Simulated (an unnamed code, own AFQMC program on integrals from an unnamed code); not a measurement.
# SiNF (singlet): AFQMC on the coupled-cluster ladder at distance F1–Si2 = 4.267 Å, cc-pVDZ

How near does AFQMC come to the top of the ladder for SiNF (singlet)?

Computed with the unnamed code, Gaussian basis, and an in-house AFQMC program on its integrals; all values are calculated. Level: cc-pVDZ, frozen cores.

Plan: PBE (unrestricted); r2SCAN (unrestricted); PBE0 (unrestricted); B3LYP (unrestricted); wB97M-V (unrestricted); B2PLYP (unrestricted); CCSD(T) on RHF; Phaseless AFQMC, CISD trial on RHF; UHF; CCSD(T) on UHF; Phaseless AFQMC, CISD trial on UHF.

2 further runs of the same task are left out: 2 that didn't finish. Runs told in other sessions of the task aren't counted.

### Step 1. The geometry

The geometry derives from a PBE0/def2-TZVP stationary point (not a proven minimum). One bond is set to the value named and the two fragments are kept rigid.

3 atoms, charge 0, spin multiplicity 1.

Atoms are counted from 1 here; the program's logs count them from 0.

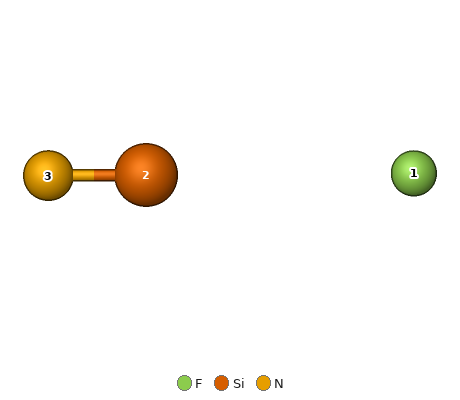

The structure; fluorine green, silicon orange, nitrogen amber; atoms are numbered from 1 in the order of the file.

### Step 2. PBE (unrestricted)

File in.yaml:

```yaml
crystal:
  periodic: [false, false, false]
  atoms:
    - {symbol: F, position_ang: [0.000000, 0.000000, -3.363800]}
    - {symbol: Si, position_ang: [0.000000, 0.000000, 0.903200]}
    - {symbol: N, position_ang: [0.000000, 0.000000, 2.460600]}
basis:
  gaussian: {orbitals: cc-pVDZ}
magnetization: {spin_polarized: true, initial_magnetization: 0}
hamiltonian: {xc: {name: PBE}}
output: {orbitals: {seedname: orbitals}}
```

Run with:

```console
> dft run in.yaml --threads 1 --pin off --events-out ev --progress --plain --max-ram 1382MiB
```

The log of the run (excerpt; [...] marks lines left out):

```text
Functional definition: PBE
  name "PBE"
  cite "Perdew, Burke & Ernzerhof, Phys. Rev. Lett. 77, 3865 (1996) doi:10.1103/PhysRevLett.77.3865"
  parent pbe
[...]
572 factors; their error is unknown
[...]
mean field -12069.37224563 eV, -443.5412491124 hartree, gradient 1.6e-6 eV, S^2 1.006651; 28 other end points of the search recorded, 0 dependent functions left out
reference -12069.37226781 eV, -443.5412499276 hartree; 15, 15 occupied and 31, 31 virtual orbitals, 572 factors
Total energy: -12069.37226781 eV, -443.5412499276 hartree
```

It took 37 s on 1 thread of Arm Neoverse V1, shared host.

From the report: ⟨S²⟩ of the determinant 1.007 (pure singlet: 0.00). The determinant of PBE (⟨S²⟩ 1.01) is far from a pure spin state, so its energy mixes those of several spin states; that is harmless only where they are near-degenerate.

### Step 3. r2SCAN (unrestricted)

in.yaml: that of step 2 with these lines changed.

```diff
@@ -9,3 +9,2 @@
 magnetization: {spin_polarized: true, initial_magnetization: 0}
-hamiltonian: {xc: {name: PBE}}
-output: {orbitals: {seedname: orbitals}}
+hamiltonian: {xc: {name: r2SCAN}}
```

Launched as before.

The log of the run (excerpt; [...] marks lines left out):

```text
Functional definition: r2SCAN
  name "r2SCAN"
  cite "Furness, Kaplan, Ning, Perdew & Sun, J. Phys. Chem. Lett. 11, 8208 (2020) doi:10.1021/acs.jpclett.0c02405"
  cite "Furness, Kaplan, Ning, Perdew & Sun, J. Phys. Chem. Lett. 11, 9248 (2020) doi:10.1021/acs.jpclett.0c03077"
  parent r2scan
[...]
572 factors; their error is unknown
[...]
mean field -12074.96220569 eV, -443.7466763559 hartree, gradient 9.6e-6 eV, S^2 1.027056; 28 other end points of the search recorded, 0 dependent functions left out
reference -12074.96221303 eV, -443.7466766256 hartree; 15, 15 occupied and 31, 31 virtual orbitals, 572 factors
Total energy: -12074.96221303 eV, -443.7466766256 hartree
```

Wall time 2.2 min (1 thread of Arm Neoverse V1, shared host).

From the report: ⟨S²⟩ of the determinant 1.027 (pure singlet: 0.00). The determinant of r2SCAN (⟨S²⟩ 1.03) is far from a pure spin state, so its energy mixes those of several spin states; that is harmless only where they are near-degenerate.

### Step 4. PBE0 (unrestricted)

in.yaml: that of step 3 with these lines changed.

```diff
@@ -9,2 +9,3 @@
 magnetization: {spin_polarized: true, initial_magnetization: 0}
-hamiltonian: {xc: {name: r2SCAN}}
+hamiltonian: {xc: {name: PBE0}}
+output: {orbitals: {seedname: orbitals}}
```

The command is unchanged.

The log of the run (excerpt; [...] marks lines left out):

```text
Functional definition: PBE0
  name "PBE0"
  cite "Adamo & Barone, J. Chem. Phys. 110, 6158 (1999) doi:10.1063/1.478522"
  cite "Perdew, Burke & Ernzerhof, Phys. Rev. Lett. 77, 3865 (1996) doi:10.1103/PhysRevLett.77.3865"
  parent pbe
[...]
449 factors; integrals over basis functions are off by at most 7.5e-4 eV
[...]
mean field -12069.94880928 eV, -443.5624374357 hartree, gradient 3.4e-6 eV, S^2 1.030676; 11 other end points of the search recorded, 0 dependent functions left out
reference -12069.94882625 eV, -443.5624380596 hartree; 15, 15 occupied and 31, 31 virtual orbitals, 449 factors
Total energy: -12069.94882625 eV, -443.5624380596 hartree
```

Wall time 14 s (1 thread of Arm Neoverse V1, shared host).

From the report: ⟨S²⟩ of the determinant 1.031 (pure singlet: 0.00). The determinant of PBE0 (⟨S²⟩ 1.03) is far from a pure spin state, so its energy mixes those of several spin states; that is harmless only where they are near-degenerate.

### Step 5. B3LYP (unrestricted)

in.yaml: that of step 4 with these lines changed.

```diff
@@ -9,3 +9,2 @@
 magnetization: {spin_polarized: true, initial_magnetization: 0}
-hamiltonian: {xc: {name: PBE0}}
-output: {orbitals: {seedname: orbitals}}
+hamiltonian: {xc: {name: B3LYP}}
```

The command is unchanged.

The log of the run (excerpt; [...] marks lines left out):

```text
Functional definition: B3LYP
  name "B3LYP"
  cite "Stephens, Devlin, Chabalowski & Frisch, J. Phys. Chem. 98, 11623 (1994) doi:10.1021/j100096a001"
  cite "Becke, Phys. Rev. A 38, 3098 (1988) doi:10.1103/PhysRevA.38.3098"
  cite "Lee, Yang & Parr, Phys. Rev. B 37, 785 (1988) doi:10.1103/PhysRevB.37.785"
  cite "Vosko, Wilk & Nusair, Can. J. Phys. 58, 1200 (1980) doi:10.1139/p80-159"
[...]
449 factors; integrals over basis functions are off by at most 7.5e-4 eV
[...]
mean field -12078.08554388 eV, -443.8614569170 hartree, gradient 2.5e-6 eV, S^2 1.021875; 12 other end points of the search recorded, 0 dependent functions left out
reference -12078.08571923 eV, -443.8614633612 hartree; 15, 15 occupied and 31, 31 virtual orbitals, 449 factors
Total energy: -12078.08571923 eV, -443.8614633612 hartree
```

Run time: 16 s. Hardware: 1 thread of Arm Neoverse V1, shared host.

From the report: ⟨S²⟩ of the determinant 1.022 (pure singlet: 0.00). The determinant of B3LYP (⟨S²⟩ 1.02) is far from a pure spin state, so its energy mixes those of several spin states; that is harmless only where they are near-degenerate.

### Step 6. wB97M-V (unrestricted)

in.yaml: that of step 5 with these lines changed.

```diff
@@ -9,2 +9,3 @@
 magnetization: {spin_polarized: true, initial_magnetization: 0}
-hamiltonian: {xc: {name: B3LYP}}
+hamiltonian: {xc: {name: wB97M-V}}
+output: {orbitals: {seedname: orbitals}}
```

Launched as before.

The log of the run (excerpt; [...] marks lines left out):

```text
Functional definition: wB97M-V
  name "wB97M-V"
  cite "Mardirossian & Head-Gordon, J. Chem. Phys. 144, 214110 (2016) doi:10.1063/1.4952647"
  cite "Becke, J. Chem. Phys. 107, 8554 (1997) doi:10.1063/1.475007"
  cite "Vydrov & Van Voorhis, J. Chem. Phys. 133, 244103 (2010) doi:10.1063/1.3521275"
  # Of w^i u^j: cxij and so on, Table III.
[...]
  gx(w, u) = 1 - cx + cx01*u + cx10*w
  gss(w, u) = css00 + css04*u^4 + css10*w + css20*w^2 + css43*w^4*u^3
  gos(w, u) = cos00 + cos10*w + (cos20 + cos21*u)*w^2 + (cos60 + cos61*u)*w^6
[...]
      + integral(e_c_pw_mod_opposite_spin*gos(b97_w_opposite, b97_u_opposite)) + vv10(b, c)
449 factors; integrals over basis functions are off by at most 7.5e-4 eV
115 factors; integrals over basis functions are off by at most 6.2e-5 eV
[...]
mean field -12076.05085206 eV, -443.7866833720 hartree, gradient 5.8e-6 eV, S^2 1.022908; 7 other end points of the search recorded, 0 dependent functions left out
reference -12076.05088011 eV, -443.7866844027 hartree; 15, 15 occupied and 31, 31 virtual orbitals, 449 factors
Total energy: -12076.05088011 eV, -443.7866844027 hartree
```

Wall time 57 s (1 thread of Arm Neoverse V1, shared host).

From the report: ⟨S²⟩ of the determinant 1.023 (pure singlet: 0.00). The determinant of wB97M-V (⟨S²⟩ 1.02) is far from a pure spin state, so its energy mixes those of several spin states; that is harmless only where they are near-degenerate.

### Step 7. B2PLYP (unrestricted)

in.yaml: that of step 6 with these lines changed.

```diff
@@ -9,3 +9,3 @@
 magnetization: {spin_polarized: true, initial_magnetization: 0}
-hamiltonian: {xc: {name: wB97M-V}}
-output: {orbitals: {seedname: orbitals}}
+hamiltonian: {xc: {name: B2PLYP}}
+correlation: {electrons: outside_noble_gas}
```

Launched as before.

The log of the run (excerpt; [...] marks lines left out):

```text
Functional definition: B2PLYP
  name "B2PLYP"
  cite "Grimme, J. Chem. Phys. 124, 034108 (2006) doi:10.1063/1.2148954"
  cite "Becke, Phys. Rev. A 38, 3098 (1988) doi:10.1103/PhysRevA.38.3098"
  cite "Lee, Yang & Parr, Phys. Rev. B 37, 785 (1988) doi:10.1103/PhysRevB.37.785"
[...]
449 factors; integrals over basis functions are off by at most 7.5e-4 eV
[...]
mean field -12067.76194034 eV, -443.4820714848 hartree, gradient 3.5e-10 eV, S^2 1.070023; 12 other end points of the search recorded, 0 dependent functions left out
7 core orbitals not correlated: weight in the atoms' cores, before any rotation towards them, 1.000 or more for the frozen orbitals, at most 0.000 for the correlated occupied ones
reference -12067.76204987 eV, -443.4820755098 hartree; 8, 8 occupied and 31, 31 virtual orbitals, 449 factors
second order -12.36141050 eV of doubles, -0.00000000 eV of singles
Total energy: -12071.09963070 eV, -443.6047293432 hartree
```

Run time: 47 s. Hardware: 1 thread of Arm Neoverse V1, shared host.

From the report: ⟨S²⟩ of the determinant 1.070 (pure singlet: 0.00). The determinant of B2PLYP (⟨S²⟩ 1.07) is far from a pure spin state, so its energy mixes those of several spin states; that is harmless only where they are near-degenerate.

### Step 8. CCSD(T) on RHF

in.yaml: that of step 7 with these lines changed.

```diff
@@ -8,4 +8,3 @@
   gaussian: {orbitals: cc-pVDZ}
-magnetization: {spin_polarized: true, initial_magnetization: 0}
-hamiltonian: {xc: {name: B2PLYP}}
-correlation: {electrons: outside_noble_gas}
+magnetization: {spin_polarized: false}
+correlation: {method: ccsd_t, electrons: outside_noble_gas, hamiltonian_folder: ham}
```

The command is unchanged.

The log of the run (excerpt; [...] marks lines left out):

```text
Functional definition: HF
  name "HF"
  cite "Fock, Z. Phys. 61, 126 (1930) doi:10.1007/BF01340294"
  parent pbe
[...]
449 factors; integrals over basis functions are off by at most 7.5e-4 eV
[...]
mean field -12037.91911143 eV, -442.3853677505 hartree, gradient 4.4e-6 eV, S^2 0.000000; 26 other end points of the search recorded, 0 dependent functions left out; unrestricted orbitals would lower it
[...]
determinant -12037.91911143 eV, -442.3853677505 hartree, with singles and doubles -12052.06752200 eV, -442.9053122486 hartree
determinant -12037.84469629 eV, -442.3826330443 hartree, with singles and doubles -12051.79918485 eV, -442.8954510403 hartree
determinant -12037.78182577 eV, -442.3803225955 hartree, with singles and doubles -12051.76649005 eV, -442.8942495288 hartree
determinant -12037.57989811 eV, -442.3729018909 hartree, with singles and doubles -12052.59360424 eV, -442.9246454144 hartree
[...]
determinant -12037.57989811 eV, -442.3729018909 hartree, with singles and doubles -12052.59360305 eV, -442.9246453709 hartree
determinant -12037.57989811 eV, -442.3729018909 hartree, with singles and doubles -12054.06699286 eV, -442.9787914477 hartree
[...]
unrestricted determinant -12045.02155646 eV, -442.6463777912 hartree, S^2 1.3015
7 core orbitals not correlated: weight in the atoms' cores, before any rotation towards them, 1.000 or more for the frozen orbitals, at most 0.000 for the correlated occupied ones
reference -12037.57989811 eV, -442.3729018909 hartree; 8, 8 occupied and 31, 31 virtual orbitals, 449 factors
second order -17.66368521 eV of doubles, -0.00000000 eV of singles
cycle   1  -12.92485479 eV  change    -2.0e0 eV  update   1.8e-1
[...]
cycle  29  -16.48710484 eV  change   -4.9e-6 eV  update   1.4e-6
perturbative correction -6.17442329 eV, -0.2269058709 hartree
WARN: the results are in doubt because among natural orbitals full CI differs from the method by +2.093 eV
Total energy: -12060.24142624 eV, -443.2056976892 hartree
In doubt: among natural orbitals full CI differs from the method by +2.093 eV
```

Run time: 16 s. Hardware: 1 thread of Arm Neoverse V1, shared host.

From the report: correlation -22.6615 eV; T1 0.136; largest double amplitude 0.96. Mind the lines of doubt at the end of the log.

This run also writes the integrals to the folder ham.

(Part 1 of 2 ends here.)
